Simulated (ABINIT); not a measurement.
## Dielectric calculation of CsPbCl3 (part 1 of 3)

- system: CsPbCl3 (5 atoms in the cell)
- method: Kohn-Sham DFT of a periodic cell, PBE, PseudoDojo NC SR PBE v0.4.1 standard, no spin polarisation (ABINIT 10.8.3)

The structure derives from an entry of the Crystallography Open Database.

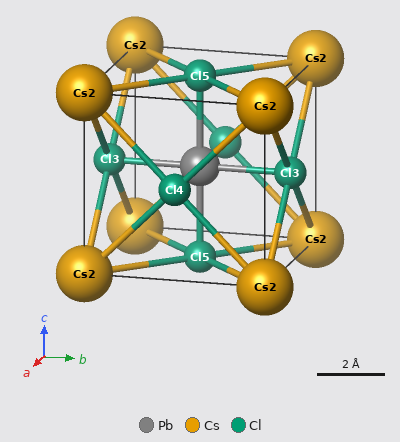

Figure 1. The input geometry (ball-and-stick view of the cell of the calculation, seen slightly off an axis; atoms are numbered from 1 in the order of the input). An atom can appear more than once, as a periodic image.

Input
```
ndtset 3

pp_dirpath "./"
pseudos "Pb.upf, Cs.upf, Cl.upf"

acell 3*1.0
rprim
    10.5919149285     0.0000000000     0.0000000000
     0.0000000000    10.5919149285     0.0000000000
     0.0000000000     0.0000000000    10.5919149285
ntypat 3
znucl 82 55 17
natom 5
typat 1 2 3 3 3
xred
            1/2            1/2            1/2
            0.0            0.0            0.0
            1/2            0.0            1/2
            0.0            1/2            1/2
            1/2            1/2            0.0

ecut 707.496042 eV

ngkpt 4 4 4
nshiftk 1
shiftk 0.5 0.5 0.5

ixc 11

nband 22
occopt 1

nstep 80
diemac 6.0

prteig 0
prtebands 0
prtwf 0
prtden 0
prtpot 0

kptopt1 1
tolvrs1 1.0e-15
prtwf1 1

iscf2 -3
rfelfd2 2
rfdir2 1 1 1
getwfk2 1
kptopt2 2
nqpt2 1
qpt2 0.0 0.0 0.0
tolwfr2 1.0e-18
prtwf2 1

rfelfd3 3
rfdir3 1 1 1
getwfk3 1
getddk3 2
kptopt3 2
nqpt3 1
qpt3 0.0 0.0 0.0
tolvrs3 1.0e-8
```

File mrgddb.in
```
merged_DDB
CsPbCl3
2
runo_DS1_DDB
runo_DS3_DDB
```

File anaddb.abi
```
ddb_filepath "merged_DDB"
output_file "anaddb.abo"
outdata_prefix "ana"
asr 1
chneut 1
dipdip 1
dieflag 2
enunit 0
```

Launch command:
```bash
abinit run.abi > log 2>&1
mrgddb < mrgddb.in > mrgddb.log 2>&1
anaddb anaddb.abi > anaddb.log 2>&1
```

Log
```
.Version 10.8.3 of ABINIT
 DATASET    1 : space group Pm -3 m (#221); Bravais cP (primitive cubic)
================================================================================
 Values of the parameters that define the memory need for DATASET  1.
     intxc =       0    ionmov =       0      iscf =       7    lmnmax =       8
     lnmax =       8     mgfft =      50  mpssoang =       4    mqgrid =    3001
     natom =       5  nloc_mem =       1    nspden =       1   nspinor =       1
    nsppol =       1      nsym =      48    n1xccc =    2501    ntypat =       3
    occopt =       1   xclevel =       2
       mpw =        7532          nfft =      125000          nkpt =           4
================================================================================
================================================================================

 DATASET    2 : space group Pm -3 m (#221); Bravais cP (primitive cubic)
================================================================================
 Values of the parameters that define the memory need for DATASET  2 (RF).
     intxc =       0      iscf =      -3    lmnmax =       8     lnmax =       8
     mgfft =      50  mpssoang =       4    mqgrid =    3001     natom =       5
  nloc_mem =       1    nspden =       1   nspinor =       1    nsppol =       1
      nsym =      48    n1xccc =    2501    ntypat =       3    occopt =       1
   xclevel =       2
      nfft =      125000          nkpt =          32
================================================================================
================================================================================

 DATASET    3 : space group Pm -3 m (#221); Bravais cP (primitive cubic)
================================================================================
 Values of the parameters that define the memory need for DATASET  3 (RF).
     intxc =       0      iscf =       7    lmnmax =       8     lnmax =       8
     mgfft =      50  mpssoang =       4    mqgrid =    3001     natom =       5
  nloc_mem =       1    nspden =       1   nspinor =       1    nsppol =       1
      nsym =      48    n1xccc =    2501    ntypat =       3    occopt =       1
   xclevel =       2
      nfft =      125000          nkpt =          32
================================================================================
================================================================================

--------------------------------------------------------------------------------
------------- Echo of variables that govern the present computation ------------
--------------------------------------------------------------------------------
 -outvars: echo values of preprocessed input variables --------
            acell      1.0000000000E+00  1.0000000000E+00  1.0000000000E+00 Bohr
              amu      2.07200000E+02  1.32905430E+02  3.54527000E+01
           diemac      6.00000000E+00
             ecut      2.60000000E+01 Hartree
           getddk1          0
           getddk2          0
           getddk3          2
           getwfk1          0
           getwfk2          1
           getwfk3          1
             iscf1          7
             iscf2         -3
             iscf3          7
              ixc          11
           jdtset        1    2    3
           kptopt1          1
           kptopt2          2
           kptopt3          2
         kptrlatt        4    0    0      0    4    0      0    0    4
          kptrlen      4.23676597E+01
            natom           5
            nband1         22
            nband2         22
            nband3         22
           ndtset           3
            ngfft          50      50      50
             nkpt1          4
             nkpt2         32
             nkpt3         32
             nqpt1          0
             nqpt2          1
             nqpt3          1
            nstep          80
             nsym          48
           ntypat           3
        optdriver1          0
        optdriver2          1
        optdriver3          1
           prtden           0
        prtebands           0
           prteig           0
            prtwf1          1
            prtwf2          1
            prtwf3          0
           rfelfd1          0
           rfelfd2          2
           rfelfd3          3
            rprim      1.0591914928E+01  0.0000000000E+00  0.0000000000E+00
                       0.0000000000E+00  1.0591914928E+01  0.0000000000E+00
                       0.0000000000E+00  0.0000000000E+00  1.0591914928E+01
           shiftk      5.00000000E-01  5.00000000E-01  5.00000000E-01
          spgroup         221
           tolvrs1     1.00000000E-15
           tolvrs2     0.00000000E+00
           tolvrs3     1.00000000E-08
           tolwfr1     0.00000000E+00
           tolwfr2     1.00000000E-18
           tolwfr3     0.00000000E+00
            typat      1  2  3  3  3
           xangst      2.8024999981E+00  2.8024999981E+00  2.8024999981E+00
                       0.0000000000E+00  0.0000000000E+00  0.0000000000E+00
                       2.8024999981E+00  0.0000000000E+00  2.8024999981E+00
                       0.0000000000E+00  2.8024999981E+00  2.8024999981E+00
                       2.8024999981E+00  2.8024999981E+00  0.0000000000E+00
            xcart      5.2959574643E+00  5.2959574643E+00  5.2959574643E+00
                       0.0000000000E+00  0.0000000000E+00  0.0000000000E+00
                       5.2959574643E+00  0.0000000000E+00  5.2959574643E+00
                       0.0000000000E+00  5.2959574643E+00  5.2959574643E+00
                       5.2959574643E+00  5.2959574643E+00  0.0000000000E+00
             xred      5.0000000000E-01  5.0000000000E-01  5.0000000000E-01
                       0.0000000000E+00  0.0000000000E+00  0.0000000000E+00
                       5.0000000000E-01  0.0000000000E+00  5.0000000000E-01
                       0.0000000000E+00  5.0000000000E-01  5.0000000000E-01
                       5.0000000000E-01  5.0000000000E-01  0.0000000000E+00
            znucl       82.00000   55.00000   17.00000

================================================================================

 chkinp: Checking input parameters for consistency, jdtset=   1.

 chkinp: Checking input parameters for consistency, jdtset=   2.

 chkinp: Checking input parameters for consistency, jdtset=   3.

================================================================================
== DATASET  1 ==================================================================

--- !DatasetInfo
iteration_state: {dtset: 1, }
dimensions: {natom: 5, nkpt: 4, mband: 22, nsppol: 1, nspinor: 1, nspden: 1, mpw: 7532, }
cutoff_energies: {ecut:  26.0, pawecutdg:  -1.0, }
electrons: {nelect:   4.40000000E+01, charge:   0.00000000E+00, occopt:   1.00000000E+00, tsmear:   1.00000000E-02, }
meta: {optdriver: 0, ionmov: 0, optcell: 0, iscf: 7, paral_kgb: 0, }
...

 Exchange-correlation functional for the present dataset will be:
  GGA: Perdew-Burke-Ernzerhof functional - ixc=11
  J.P.Perdew, K.Burke, M.Ernzerhof, PRL 77, 3865 (1996)

 Real(R)+Recip(G) space primitive vectors, cartesian coordinates (Bohr,Bohr^-1):
 R(1)= 10.5919149  0.0000000  0.0000000  G(1)=  0.0944116  0.0000000  0.0000000
 R(2)=  0.0000000 10.5919149  0.0000000  G(2)=  0.0000000  0.0944116  0.0000000
 R(3)=  0.0000000  0.0000000 10.5919149  G(3)=  0.0000000  0.0000000  0.0944116
 Unit cell volume ucvol=  1.1882928E+03 bohr^3
 Angles (23,13,12)=  9.00000000E+01  9.00000000E+01  9.00000000E+01 degrees

 getcut: wavevector=  0.0000  0.0000  0.0000  ngfft=  50  50  50
         ecut(hartree)=     26.000   => boxcut(ratio)=   2.05657

--- Pseudopotential description ------------------------------------------------
- pspini: atom type   1  psp file is ./Pb.upf
  82.00000  14.00000  171031                  znucl, zion, pspdat
12 -101130 2 -1 1678                          pspcod,pspxc,lmax,lloc,mmax
     nproj     2     2     2     0

- pspini: atom type   2  psp file is ./Cs.upf
  55.00000   9.00000  171031                  znucl, zion, pspdat
12 -101130 3 -1 2414                          pspcod,pspxc,lmax,lloc,mmax
     nproj     2     2     2     2

- pspini: atom type   3  psp file is ./Cl.upf
  17.00000   7.00000  171031                  znucl, zion, pspdat
12 -101130 2 -1 1028                          pspcod,pspxc,lmax,lloc,mmax
     nproj     2     2     2     0

   4.16754488E+03                                ecore*ucvol(ha*bohr**3)
--------------------------------------------------------------------------------

================================================================================

--- !BeginCycle
iteration_state: {dtset: 1, }
solver: {iscf: 7, nstep: 80, nline: 4, wfoptalg: 0, }
tolerances: {tolvrs: 1.00E-15, }
...

     iter   Etot(hartree)      deltaE(h)  residm     vres2
 ETOT  1  -142.25086002580    -1.423E+02 2.632E-01 3.029E+02
 ETOT  2  -143.21741932049    -9.666E-01 2.153E-04 1.341E+02
 ETOT  3  -143.23322807381    -1.581E-02 1.412E-04 2.842E+01
 ETOT  4  -143.23440014091    -1.172E-03 1.454E-04 3.002E+00
 ETOT  5  -143.23469088404    -2.907E-04 5.115E-06 9.238E-01
 ETOT  6  -143.23475331563    -6.243E-05 4.444E-07 2.657E-02
 ETOT  7  -143.23475466700    -1.351E-06 2.105E-08 4.505E-03
 ETOT  8  -143.23475503974    -3.727E-07 3.213E-09 1.072E-04
 ETOT  9  -143.23475505628    -1.654E-08 5.495E-10 2.117E-05
 ETOT 10  -143.23475506073    -4.446E-09 7.183E-11 1.247E-06
 ETOT 11  -143.23475506121    -4.856E-10 1.188E-11 3.519E-08
 ETOT 12  -143.23475506124    -2.399E-11 1.261E-12 4.868E-09
 ETOT 13  -143.23475506124    -7.390E-12 1.751E-13 1.440E-09
 ETOT 14  -143.23475506124     1.648E-12 3.225E-14 3.606E-10
 ETOT 15  -143.23475506125    -6.224E-12 5.015E-15 2.903E-12
 ETOT 16  -143.23475506124     1.125E-11 6.538E-16 1.403E-11
 ETOT 17  -143.23475506125    -1.833E-11 1.318E-16 5.391E-12
 ETOT 18  -143.23475506123     2.149E-11 1.977E-17 1.497E-12
 ETOT 19  -143.23475506125    -1.288E-11 3.259E-18 1.237E-13
 ETOT 20  -143.23475506125     1.705E-13 3.013E-19 6.143E-14
 ETOT 21  -143.23475506124     3.411E-12 9.396E-20 6.838E-15
 ETOT 22  -143.23475506125    -9.919E-12 1.464E-20 3.121E-16

 At SCF step   22       vres2   =  3.12E-16 < tolvrs=  1.00E-15 =>converged.

 Cartesian components of stress tensor (hartree/bohr^3)
  sigma(1 1)= -5.56332809E-05  sigma(3 2)=  0.00000000E+00
  sigma(2 2)= -5.56332809E-05  sigma(3 1)=  0.00000000E+00
  sigma(3 3)= -5.56332809E-05  sigma(2 1)=  0.00000000E+00
```
